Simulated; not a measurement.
**A Fermi-surface study of Zr3Cd in space group Pm-3m**

Input

```yaml
crystal:
  lattice:
    - [4.45517347, 0.0, 0.0]
    - [0.0, 4.45517347, 0.0]
    - [0.0, 0.0, 4.45517347]
  atoms:
    - { symbol: Zr, position: [0.0, 0.5, 0.5] }
    - { symbol: Zr, position: [0.5, 0.0, 0.5] }
    - { symbol: Zr, position: [0.5, 0.5, 0.0] }
    - { symbol: Cd, position: [0.0, 0.0, 0.0] }
basis:
  ecutwfc: 420
kpoints:
  mp_grid: { grid: [10, 10, 10] }
hamiltonian:
  xc: lda
scf:
  occupations: { method: gaussian, width: 0.05 }
output:
  forces: true
  eigenvalues: true
  eigenstates:
    nscf_kmesh: { grid: [26, 26, 26] }
    top_band: c6
    de_dk: true
    localisation: true
  stress: true
checkpoint:
  write: ck
  compress: false
  write_wavefunctions: false
  write_every: 100000
```

Run with:

```sh
dft run input.yaml --threads 1 --pin off --max-ram 3072MiB --backend cpu --events-out ev --progress --plain --runs-dir out
```

Method: DFT LDA, scalar-relativistic, plane waves, PAW; levels and slopes on a dense k mesh at the converged density. No spin polarisation. Mesh 26×26×26, interpolated with the band slopes. Cell and positions as given, without relaxation (residual pressure −7 GPa). The cell comes from a database of computed structures, not from a measurement.

## 1. The sheets

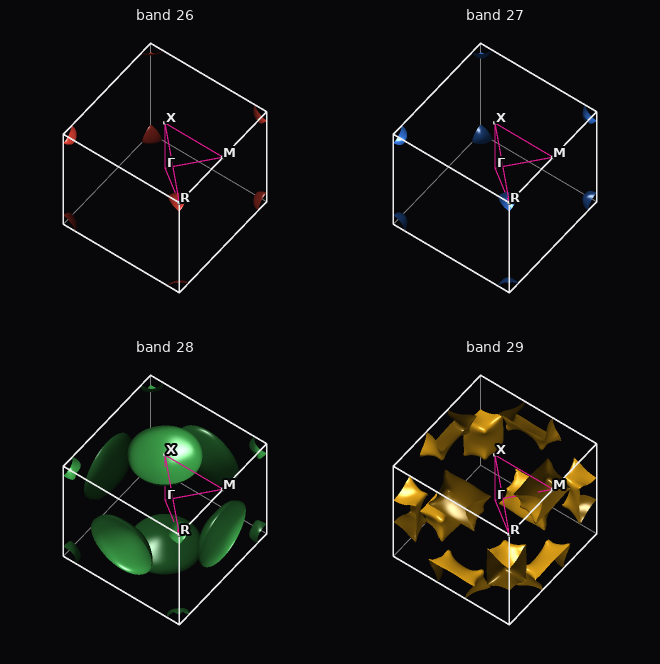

The figure shows the computed Fermi surface of this crystal. Each panel holds one band. The brighter face of a sheet looks towards empty states.

Question: Summarise the topology of this Fermi surface.

Answer: Four bands cross the Fermi level; this is a three-dimensional metal.

Band 26: one hole pocket centred at R (0.32 % of the zone).
Band 27: one hole pocket centred at R (0.42 % of the zone).
Band 28: three hole pockets centred at X (each 3.2 % of the zone) and one hole pocket centred at R (0.65 % of the zone).
Band 29: three electron pockets centred at M (each 3.7 % of the zone).
A pocket cut by a face of the zone is counted once with the part on the opposite face.

## 2. Speeds

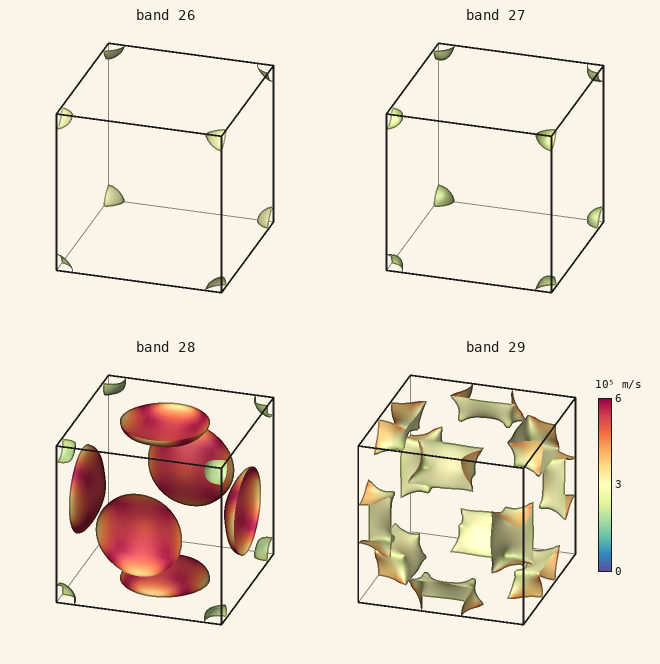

Fermi surface of this crystal, coloured by the Fermi speed.

Question: How fast are the electrons on each sheet?

Answer: Band 26: 2.3 to 2.9 × 10⁵ m/s over most of the sheet, 2.8 × 10⁵ m/s on average over states. Band 27: 2.2 to 2.4 × 10⁵ m/s over most of the sheet, 2.3 × 10⁵ m/s on average over states. Band 28: 2.1 to 5.7 × 10⁵ m/s over most of the sheet, 4.4 × 10⁵ m/s on average over states. Band 29: 2.5 to 4.1 × 10⁵ m/s over most of the sheet, 3.1 × 10⁵ m/s on average over states.

Question: Which of these bands adds most to the density of states at the Fermi level?

Answer: Band 29, with 1.8 of 2.9 states/eV per cell.

## 3. Weight on the atoms

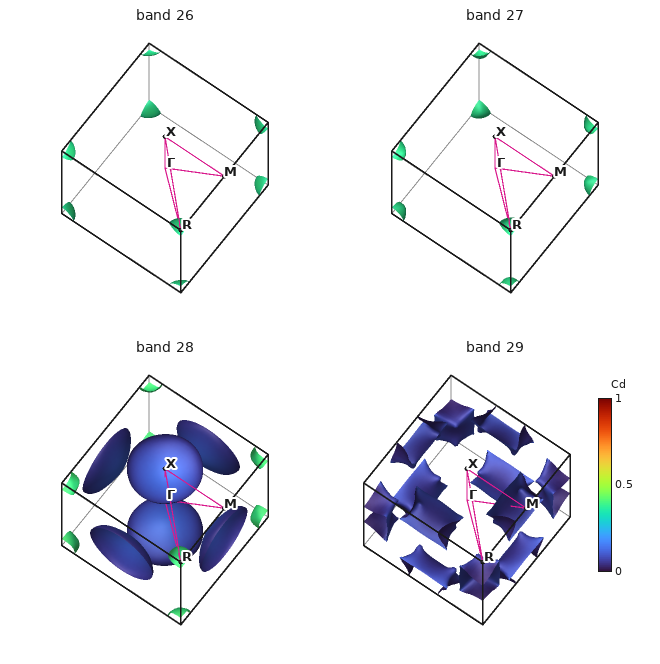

Fermi surface of this crystal, coloured by the weight of the states on Cd (Voronoi cells).

Question: On which elements do the states at the Fermi level lie?

Answer: Band 26: Zr (63 %) and Cd (37 %). Band 27: Zr (63 %) and Cd (37 %). Band 28: Zr (85 %) and Cd (15 %). Band 29: Zr (93 %); Cd holds 7 %.

## 4. Cuts and bands

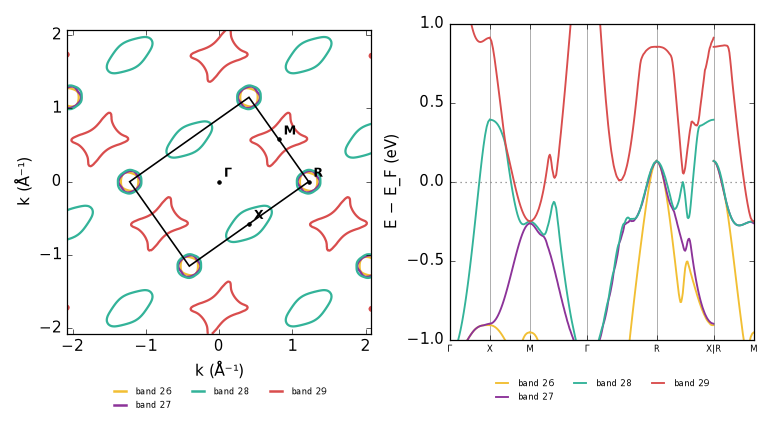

This crystal: cut through the Fermi surface in the plane through Γ, R and M, and the bands that cross the Fermi level.

Question: Give each band's level at the labelled points, in eV from the Fermi level.

Answer:
```json
{"band": "band 26", "Γ": "below", "R": "+0.13", "M": "−0.95", "X": "−0.91"}
{"band": "band 27", "Γ": "below", "R": "+0.13", "M": "−0.26", "X": "−0.90"}
{"band": "band 28", "Γ": "below", "R": "+0.13", "M": "−0.25", "X": "+0.39"}
{"band": "band 29", "Γ": "above", "R": "+0.85", "M": "−0.25", "X": "+0.91"}
```

Negative values are filled states; "above" and "below" lie outside the plotted window.

Spin-orbit coupling is left out; with Zr and Cd it can split, shift or remove sheets. Necks and pockets thinner than about two mesh steps aren't resolved, so separate pockets may in truth be joined.

Time for the whole run: 62 s on 1 thread of AMD EPYC 7R43 64-Core Processor (Zen 3) (shared host), peak memory 0.99 GiB.
